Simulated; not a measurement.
## Charge state +2 of B_Li in LiF (Fm-3m)

One charge state (+2) of a substitutional impurity in LiF (Fm-3m), run in a cell of 54 host atoms with 1 Li taken out and 1 B put in.

Method: plane-wave PAW DFT, PBEsol; relaxation and single points of a defect supercell at fixed charge in a uniform background.

### 1. The structure

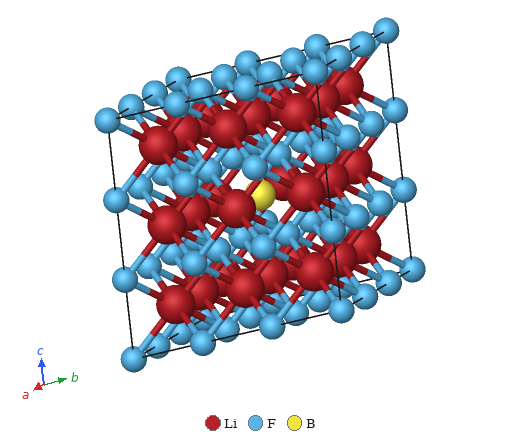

The cell as given, slightly off an axis (lithium red, fluorine blue, boron yellow). Bonds to atoms that aren't drawn are left out. Some periodic images of atoms are drawn too.

The cell holds 54 atoms: 26 Li, 27 F and 1 B. Its edges and angles: a = 8.499 Å, b = 8.499 Å, c = 8.499 Å, α = 60.0°, β = 60.0°, γ = 60.0°. It derives from LiF (space group Fm-3m). Nearest the centre at fractional (0.667, 0.667, 0.333): B51 at 0.00 Å, F28 at 2.00 Å, F34 at 2.00 Å, F32 at 2.00 Å, F44 at 2.00 Å, F46 at 2.00 Å, F50 at 2.00 Å, Li13 at 2.83 Å. The cell carries charge +2.

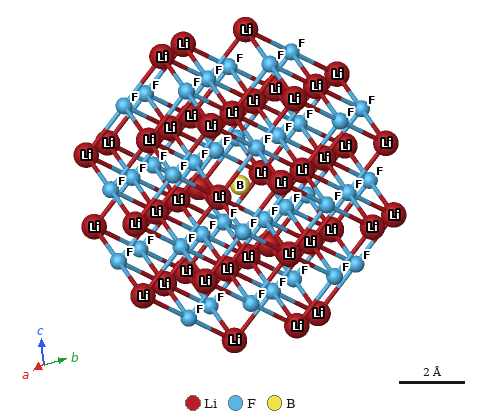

The atoms within 5 Å of the centre.

Structure file:

```xyz
54
Lattice="0.0000 6.0099 6.0099 6.0099 0.0000 6.0099 6.0099 6.0099 0.0000" Properties=species:S:1:pos:R:3 pbc="T T T"
Li    0.0000    0.0000    0.0000
F     2.0033    2.0033    2.0033
Li    2.0033    2.0033    0.0000
F     4.0066    4.0066    2.0033
Li    4.0066    4.0066    0.0000
F     6.0099    6.0099    2.0033
Li    2.0033    0.0000    2.0033
F     4.0066    2.0033    4.0066
Li    4.0066    2.0033    2.0033
F     6.0099    4.0066    4.0066
Li    6.0099    4.0066    2.0033
F     8.0132    6.0099    4.0066
Li    4.0066    0.0000    4.0066
F     6.0099    2.0033    6.0099
Li    6.0099    2.0033    4.0066
F     8.0132    4.0066    6.0099
Li    8.0132    4.0066    4.0066
F    10.0165    6.0099    6.0099
Li    0.0000    2.0033    2.0033
F     2.0033    4.0066    4.0066
Li    2.0033    4.0066    2.0033
F     4.0066    6.0099    4.0066
Li    4.0066    6.0099    2.0033
F     6.0099    8.0132    4.0066
Li    2.0033    2.0033    4.0066
F     4.0066    4.0066    6.0099
Li    4.0066    4.0066    4.0066
F     6.0099    6.0099    6.0099
Li    6.0099    6.0099    4.0066
F     8.0132    8.0132    6.0099
Li    4.0066    2.0033    6.0099
F     6.0099    4.0066    8.0132
Li    6.0099    4.0066    6.0099
F     8.0132    6.0099    8.0132
Li    8.0132    6.0099    6.0099
F    10.0165    8.0132    8.0132
Li    0.0000    4.0066    4.0066
F     2.0033    6.0099    6.0099
Li    2.0033    6.0099    4.0066
F     4.0066    8.0132    6.0099
Li    4.0066    8.0132    4.0066
F     6.0099   10.0165    6.0099
Li    2.0033    4.0066    6.0099
F     4.0066    6.0099    8.0132
Li    4.0066    6.0099    6.0099
F     6.0099    8.0132    8.0132
Li    6.0099    8.0132    6.0099
F     8.0132   10.0165    8.0132
Li    4.0066    4.0066    8.0132
F     6.0099    6.0099   10.0165
B     6.0099    6.0099    8.0132
F     8.0132    8.0132   10.0165
Li    8.0132    8.0132    8.0132
F    10.0165   10.0165   10.0165
```

The host's dielectric constants go in as inputs: 2.09 for the electrons alone, 9.46 with the ions, from a response run on this crystal (DFPT, PBEsol) at that run's own cell.

The cell's shortest repeat is 8.5 Å.

### 2. Relaxation, PBEsol

Random displacements of about 0.05 Å break the site symmetry at the start, so that the relaxation can reach a distorted minimum if there is one. Forces are taken at one point at (¼, ¼, ¼). The cell holds 2 electrons fewer than the neutral one, with a uniform background that keeps it neutral on the whole.

Contents of qp2.relax/input.yaml:

```yaml
crystal:
  lattice:
    - [0.0, 2.00329385, 2.00329385]
    - [2.00329385, 0.0, 2.00329385]
    - [2.00329385, 2.00329385, 0.0]
  atoms:
    - { symbol: Li, position: [0.0, 0.0, 0.0] }
    - { symbol: F, position: [0.5, 0.5, 0.5] }
  supercell: [3, 3, 3]
  defects: [{ substitution: { at: 50, symbol: B } }]
total_charge: 2
basis:
  ecutwfc: 420
  xc_grid: 2
hamiltonian:
  xc: pbesol
  pseudopotentials: { kind: paw, paw: { folder: soft_1 }, xc_functional: pbe }
kpoints:
  mp_grid: { grid: [1, 1, 1], shift: [0.25, 0.25, 0.25] }
scf:
  occupations: { method: fixed }
  max_iter: 60
output:
  forces: true
  charged_corrections: { epsilon: 2.09, static_epsilon: 9.46 }
relax:
  f_tol: 0.02
  max_steps: 80
  random_displacement: { amplitude: 0.05, seed: 3804 }
checkpoint:
  write: "../qp2.relax.run"
  compress: false
  write_wavefunctions: true
  write_every: 100000
```

Started as:

```console
$ dft run input.yaml --threads 4 --pin off --max-ram 7536MiB --backend cpu --events-out ev --progress --plain --runs-dir out
```

Numbers of over 12 decimals in the logs are rounded to 6 here.

Log:

```text
[... repeated set-up lines and file paths are left out, and long positions are rounded to six places ...]
Engine: dft, aarch64-unknown-linux-gnu
Pseudopotentials: kind: paw
Pseudopotential: Li, paw, valence charge 3, recommended cutoff 420 eV (normal), soft_1/Li.paw
Pseudopotential: F, paw, valence charge 7, recommended cutoff 420 eV (normal), soft_1/F.paw
Pseudopotential: B, paw, valence charge 3, recommended cutoff 420 eV (normal), soft_1/B.paw
Functional definition: PBEsol
  exchange = pbesol_x
  correlation = pbesol_c
Crystal: 54 atoms, lattice volume = 434.138 Å³
Basis set: ecut = 420 eV, 8441 PW (Γ), exchange–correlation on 120×120×120 points (8 copies of the dense FFT grid, shifted against one another)
Bands: 188, of which v1, the nominal top of the filled ones, is band 134 counted from 1 (133 counted from 0)
Symmetry: 1 space group operations
k-points: 1
Non-local potential: Li, projectors of the file, l = 0: 3, l = 1: 2, l = 2: 1
Non-local potential: F, projectors of the file, l = 0: 2, l = 1: 2, l = 2: 1
Non-local potential: B, projectors of the file, l = 0: 2, l = 1: 2, l = 2: 1
PAW form: soft (Blöchl's): semilocal exchange-correlation on the pseudo side does not see the compensation charge
PAW frozen core: F, regenerated for the run's functional, and the local potential with it (the file was generated under x = pbe(κ = 0.804, μ = 0.219515), c = pbe(β = 0.066725))
PAW frozen core: B, regenerated for the run's functional, and the local potential with it (the file was generated under x = pbe(κ = 0.804, μ = 0.219515), c = pbe(β = 0.066725))
PAW one-centre angular grid: Li, 110 points (default); XC on 64 Gauss nodes
PAW one-centre angular grid: F, 110 points (default); XC on 64 Gauss nodes
PAW one-centre angular grid: B, 110 points (default); XC on 64 Gauss nodes
Initial density: superposition of atomic densities (chi_scale 0.1, normalization cell, long waves kept (reshape's long-wave potential 0.08 eV rms))
Initial wavefunctions: pseudopotential atomic-orbital guess
Functional: x = pbesol(κ = 0.804, μ = 0.123457), c = pbesol(β = 0.046)
SCF iter   1: F=—  HF=-27129.228724 eV  |F-HF|=—  |Δ(HF+E_count)|=         —  Δρ=6.74e-2  dr2=2.27e1  ethr=3.10e-3  ⟨swp⟩=5.0  Hψ=568  notcnv=0  defer=49
preconditioner: auto → Resta (q_TF=auto, 2.518 Å⁻¹)  ε∞=2.8  [insulator: Δε(μ)=5.959 eV  Ē_g=19.538 eV  n_scr=112 (ndim 8)  ℏωp=26.2 eV  f_vac=0.000  ε∞_Penn≈2.8]
SCF iter   2: F=—  HF=-27126.729164 eV  |F-HF|=—  |Δ(HF+E_count)|=    2.50e0  Δρ=3.76e-2  dr2=5.97e0  ethr=3.10e-3  ⟨swp⟩=3.0  Hψ=284  notcnv=0  defer=51
SCF iter   3: F=—  HF=-27126.246776 eV  |F-HF|=—  |Δ(HF+E_count)|=   4.82e-1  Δρ=1.24e-2  dr2=6.31e-1  ethr=2.23e-3  ⟨swp⟩=3.0  Hψ=282  notcnv=0  defer=52
SCF iter   4: F=—  HF=-27126.175708 eV  |F-HF|=—  |Δ(HF+E_count)|=   7.11e-2  Δρ=9.53e-3  dr2=2.62e-1  ethr=2.35e-4  ⟨swp⟩=3.0  Hψ=310  notcnv=0  defer=52
SCF iter   5: F=—  HF=-27126.132113 eV  |F-HF|=—  |Δ(HF+E_count)|=   4.36e-2  Δρ=4.19e-3  dr2=5.18e-2  ethr=9.78e-5  ⟨swp⟩=2.0  Hψ=306  notcnv=0  defer=52
SCF iter   6: F=—  HF=-27126.123793 eV  |F-HF|=—  |Δ(HF+E_count)|=   8.32e-3  Δρ=1.75e-3  dr2=8.84e-3  ethr=1.93e-5  ⟨swp⟩=3.0  Hψ=249  notcnv=0  defer=52
SCF iter   7: F=—  HF=-27126.122423 eV  |F-HF|=—  |Δ(HF+E_count)|=   1.37e-3  Δρ=1.96e-4  dr2=1.21e-4  ethr=3.30e-6  ⟨swp⟩=2.0  Hψ=248  notcnv=0  defer=52
SCF iter   8: F=—  HF=-27126.122435 eV  |F-HF|=—  |Δ(HF+E_count)|=   1.17e-5  Δρ=9.74e-5  dr2=2.71e-5  ethr=4.51e-8  ⟨swp⟩=2.0  Hψ=246  notcnv=0  defer=52
SCF iter   9: F=-27126.122434 eV  HF=-27126.122434 eV  |F-HF|=1.04e-7  |Δ(HF+E_count)|=   4.12e-7  Δρ=2.08e-5  dr2=1.46e-6  ethr=3.73e-9  ⟨swp⟩=3.0  Hψ=448  notcnv=0
SCF 1 converged in 9 iterations: F = -27126.122434 eV  dr2 = 1.46e-6
  greatest PAW one-centre occupation: 1.000 electrons in one spin orbital (limit 2), on the Li atom at site 38 (counted from 0), in its partial waves of l = 0
relax step   1: F+E_penalty+E_count = -27126.12243430 eV  Δ(F+E_penalty+E_count) = +0.000e0 eV  max|allowed force component| = 3.865e0 eV/Å  Δτ_max = 0.0000 Å  (9 SCF iters, dr2 threshold 1.00e-5 eV, accepted)
[... the SCF cycles and remarks between the steps are left out from here to the last step ...]
relax step   2: F+E_penalty+E_count = -27130.03302420 eV  Δ(F+E_penalty+E_count) = -3.911e0 eV  max|allowed force component| = 2.890e0 eV/Å  Δτ_max = 0.1981 Å  (6 SCF iters, dr2 threshold 1.00e-4 eV, accepted)
relax step   3: F+E_penalty+E_count = -27132.19130479 eV  Δ(F+E_penalty+E_count) = -2.158e0 eV  max|allowed force component| = 5.175e-1 eV/Å  Δτ_max = 0.1951 Å  (6 SCF iters, dr2 threshold 1.00e-4 eV, accepted)
relax step   4: F+E_penalty+E_count = -27132.45884405 eV  Δ(F+E_penalty+E_count) = -2.675e-1 eV  max|allowed force component| = 6.659e-1 eV/Å  Δτ_max = 0.1596 Å  (7 SCF iters, dr2 threshold 1.67e-5 eV, accepted)
relax step   5: F+E_penalty+E_count = -27132.58677833 eV  Δ(F+E_penalty+E_count) = -1.279e-1 eV  max|allowed force component| = 6.801e-1 eV/Å  Δτ_max = 0.2000 Å  (6 SCF iters, dr2 threshold 2.77e-5 eV, accepted)
relax step   6: F+E_penalty+E_count = -27132.66853376 eV  Δ(F+E_penalty+E_count) = -8.176e-2 eV  max|allowed force component| = 3.472e-1 eV/Å  Δτ_max = 0.2000 Å  (6 SCF iters, dr2 threshold 1.00e-4 eV, accepted)
relax step   7: F+E_penalty+E_count = -27132.80084511 eV  Δ(F+E_penalty+E_count) = -1.323e-1 eV  max|allowed force component| = 1.465e0 eV/Å  Δτ_max = 0.1967 Å  (6 SCF iters, dr2 threshold 3.14e-5 eV, accepted)
relax step   8: F+E_penalty+E_count = -27133.22434882 eV  Δ(F+E_penalty+E_count) = -4.235e-1 eV  max|allowed force component| = 1.224e0 eV/Å  Δτ_max = 0.2000 Å  (6 SCF iters, dr2 threshold 1.00e-4 eV, accepted)
relax step   9: F+E_penalty+E_count = -27133.44007004 eV  Δ(F+E_penalty+E_count) = -2.157e-1 eV  max|allowed force component| = 9.844e-2 eV/Å  Δτ_max = 0.1802 Å  (6 SCF iters, dr2 threshold 1.00e-4 eV, accepted)
relax step  10: F+E_penalty+E_count = -27133.44139680 eV  Δ(F+E_penalty+E_count) = -1.327e-3 eV  max|allowed force component| = 4.225e-3 eV/Å  Δτ_max = 0.0118 Å  (5 SCF iters, dr2 threshold 6.06e-7 eV, accepted)
iter 1 solved again at ethr=4.82e-11 eV; its pass at ethr=3.10e-3 eV (dr2=1.29e-7 eV) is discarded
SCF iter   1: F=—  HF=-27133.441569 eV  |F-HF|=—  |Δ(HF+E_count)|=         —  Δρ=7.04e-6  dr2=1.30e-7  ethr=4.82e-11  ⟨swp⟩=1.0  Hψ=438  notcnv=0  defer=45
SCF iter   2: F=—  HF=-27133.441397 eV  |F-HF|=—  |Δ(HF+E_count)|=   1.72e-4  Δρ=2.97e-6  dr2=3.01e-8  ethr=3.73e-11  ⟨swp⟩=2.0  Hψ=540  notcnv=0
SCF iter   3: F=-27133.441397 eV  HF=-27133.441397 eV  |F-HF|=8.04e-9  |Δ(HF+E_count)|=   1.72e-8  Δρ=1.60e-6  dr2=1.08e-8  ethr=1.12e-11  ⟨swp⟩=2.0  Hψ=508  notcnv=0
SCF 11 converged in 3 iterations: F = -27133.441397 eV  dr2 = 1.08e-8
relax step  11: F+E_penalty+E_count = -27133.44139685 eV  Δ(F+E_penalty+E_count) = -4.658e-8 eV  max|allowed force component| = 4.280e-3 eV/Å  Δτ_max = 0.0000 Å  (3 SCF iters, accepted)
NSCF: frozen V_eff on 1 k-points
the band table was solved once a step of the walk had ended and its energy, with any forces and stress, was formed, with the checks that follow a solve (891 applications of the Hamiltonian). They found nothing against the state; [...]
SCF converged after 3 iterations
Free energy (F): -27133.441397 eV
Harris-Foulkes:  -27133.441397 eV  (|F-HF|=8.04e-9)
Internal energy: -27133.441397 eV  (E = F + TS)
E sigma→0 (E₀):  -27133.441397 eV
Fermi energy:    1.332605 eV
--- Per-component energies (eV) ---
  E_band       = -3094.845473
  E_kinetic    = 5840.058436
  E_local      = -17839.274788  (includes V_loc(G=0)·N_el)
  E_nonlocal   = 1865.053109
  E_hartree    = 6218.597126
  E_xc         = -2324.621803
  E_vxc        = -2999.150190  (∫ρ·V_xc dr)
  E_paw        = -6016.256052  (= ΣΔE_a)
  E_vpaw       = -2398.752346  (= ΣTr[D̂ρ^β])
  E_aug_tail   = 0.026010  (compensation charges beyond the density's cutoff)
  E_ewald      = -14878.184097
  E_core_change = 1.160663  (= ΣΔE_core)
  E_smearing   = -0.000000  (= −TS)
  E_closure    = -0.000000  (closes the sum)
  E_deformation_potential = 31.436938  (in the stress; not in F)
  Σ components = -27133.441397   (vs F -27133.441397, Δ=0.00e0)
--- Forces (eV/Å), atoms counted from 1 ---
  atom   1  Li     0.00046171    -0.00006158     0.00021814
  atom   2  F     -0.00096895     0.00096310    -0.00009456
  [... 25 atoms left out ...]
  atom  28  F      0.00011488    -0.00267055     0.00096657
  [... 3 atoms left out ...]
  atom  32  F     -0.00009695    -0.00076505    -0.00427915
  [... 1 atom left out ...]
  atom  34  F     -0.00115643    -0.00210011    -0.00172537
  atom  35  Li     0.00078714     0.00084516     0.00048213
  [... 8 atoms left out ...]
  atom  44  F     -0.00196710     0.00287439     0.00249112
  [... 1 atom left out ...]
  atom  46  F     -0.00028733    -0.00111557    -0.00225457
  atom  47  Li    -0.00065543     0.00140727     0.00003534
  [... 2 atoms left out ...]
  atom  50  F     -0.00010317    -0.00220889    -0.00074323
  atom  51  B     -0.00223241     0.00060981    -0.00118634
  [... 1 atom left out ...]
  atom  53  Li     0.00112652     0.00199227    -0.00133244
  [... 1 atom left out ...]
  max |Σ_I F_I| component: 4.29e-5 eV/Å
--- Charged-cell corrections in eV (Makov–Payne, q = +2.000 e, ε = 9.460) ---
  F (periodic)     = -27133.441397  (uncorrected; the corrections below are reported, never added to it)
  E_corr1          = +1.161237  (monopole, q²α_M/2εL)
  F Makov-Payne    = -27132.280159  (F + E_corr1; no measured alignment; for a localised charge, not one spread in a band: unchecked)
  no potential alignment in this run, which stands beside a crystal: run the host's input off dft write-host-input, and read the two finished runs by dft place-levels (neither reads a slab, a wire or a sheet, whose cell leaves a vacuum)
--- Band table (eV) ---
  k-point 0: bands = ["-39.1287", "-39.1257", "-39.1220", "-39.1210", [... 180 left out ...] "18.2163", "18.2773", "18.2919", "18.5570"]
--- Relaxed structure (11 steps of the walk, 11 accepted, 0 SCFs on fresh bases) ---
  F+E_penalty+E_count = -27133.44139685 eV   max|allowed force component| = 4.280e-3 eV/Å
  atoms:
    - { symbol: Li, position: [0.005818, 0.003028, -0.002776] }
    - { symbol: F, position: [0.161696, 0.172146, 0.166498] }
    [... 25 atoms left out ...]
    - { symbol: F, position: [0.500151, 0.527234, 0.472277] }
    [... 3 atoms left out ...]
    - { symbol: F, position: [0.500231, 0.804437, 0.195103] }
    [... 1 atom left out ...]
    - { symbol: F, position: [0.567450, 0.769627, 0.437622] }
    - { symbol: Li, position: [0.309756, 0.660948, 0.692795] }
    [... 8 atoms left out ...]
    - { symbol: F, position: [0.775342, 0.562771, 0.230720] }
    [... 1 atom left out ...]
    - { symbol: F, position: [0.849975, 0.480098, 0.520586] }
    - { symbol: Li, position: [0.683224, 0.322067, 0.678328] }
    [... 2 atoms left out ...]
    - { symbol: F, position: [0.849947, 0.852615, 0.148076] }
    - { symbol: B, position: [0.596165, 0.666021, 0.333933] }
    [... 1 atom left out ...]
    - { symbol: Li, position: [0.686849, 0.647508, 0.669148] }
    [... 1 atom left out ...]
```

The job ended after 31 s (4 threads of Arm Neoverse V2, shared host; peak memory 0.85 GiB).

Relaxation path:

| step | energy less that of the first step (eV) | largest force component (eV/Å) |
| --- | --- | --- |
| 1 | 0.0000 | 3.8654 |
| 2 | -3.9106 | 2.8902 |
| 3 | -6.0689 | 0.5175 |
| 4 | -6.3364 | 0.6659 |
| 5 | -6.4643 | 0.6801 |
| 6 | -6.5461 | 0.3472 |
| 7 | -6.6784 | 1.4653 |
| 8 | -7.1019 | 1.2240 |
| 9 | -7.3176 | 0.0984 |
| 10 | -7.3190 | 0.0042 |
| 11 | -7.3190 | 0.0043 |

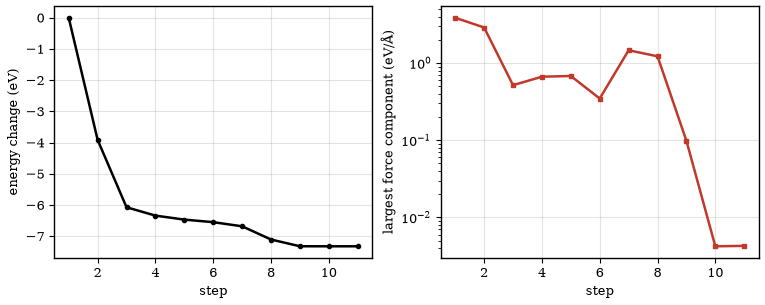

Energy and largest force along the relaxation.

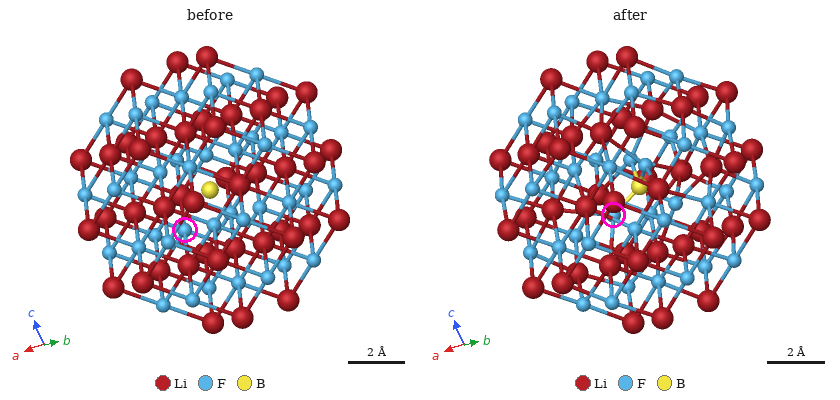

Before and after: the atoms that start within 5 Å of the centre. F44, which moves most, is ringed if it is among them.

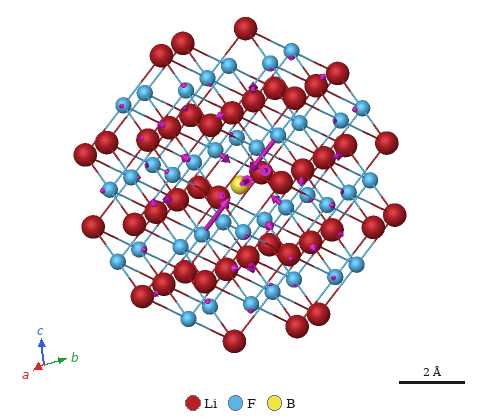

Displacements in the relaxation from the typed sites near the centre, exaggerated, the mean shift taken out; the longest in the cell stands for 0.76 Å.

The atoms that moved most (Å, from the sites as typed, ahead of the random displacement, the mean shift of all atoms taken out):

| atom | dx | dy | dz | length |
| --- | --- | --- | --- | --- |
| F44 | 0.761 | 0.035 | 0.035 | 0.762 |
| F34 | -0.759 | 0.029 | 0.028 | 0.760 |
| B51 | -0.002 | -0.422 | -0.422 | 0.597 |
| Li33 | -0.003 | -0.226 | -0.226 | 0.320 |
| F28 | -0.004 | -0.168 | 0.170 | 0.239 |
| F32 | -0.004 | 0.170 | -0.166 | 0.238 |
| F46 | 0.003 | 0.222 | -0.014 | 0.222 |
| F50 | 0.003 | -0.014 | 0.222 | 0.222 |

The largest force component ends at 0.0043 eV/Å, within the tolerance of 0.02 eV/Å. The energy fell by 7.32 eV, counted from the randomly displaced start.

Neighbours of B51 at the end:

```csv
atom,distance (Å)
F44,1.399
F34,1.399
F32,1.434
F28,1.434
Li33,2.557
F50,2.678
F46,2.678
Li49,2.788
Li45,2.788
Li35,2.789
Li21,2.789
```

Among the atoms that came to bonding distance: F28–B51 1.43 Å (from 2.00); F32–B51 1.43 Å (from 2.00); F34–B51 1.40 Å (from 2.00).

(Continued in part 2 of 2.)

[Logs are printed without paths, hosts, clocks, repeated set-up lines and the standing remarks that a program may print on its own settings, such as how far it seeks lower states.]

[Hosts, paths, dates, database ids (printed as entryN), source tags and the programs' standing remarks are cut or masked in the printed files.]

[A defect's name tells the site on which it was built; relaxed atoms can leave that site.]

[For some hosts the program warned that the k-mesh of the response run may be too coarse for force constants and the static dielectric constant; such warnings are not shown here.]
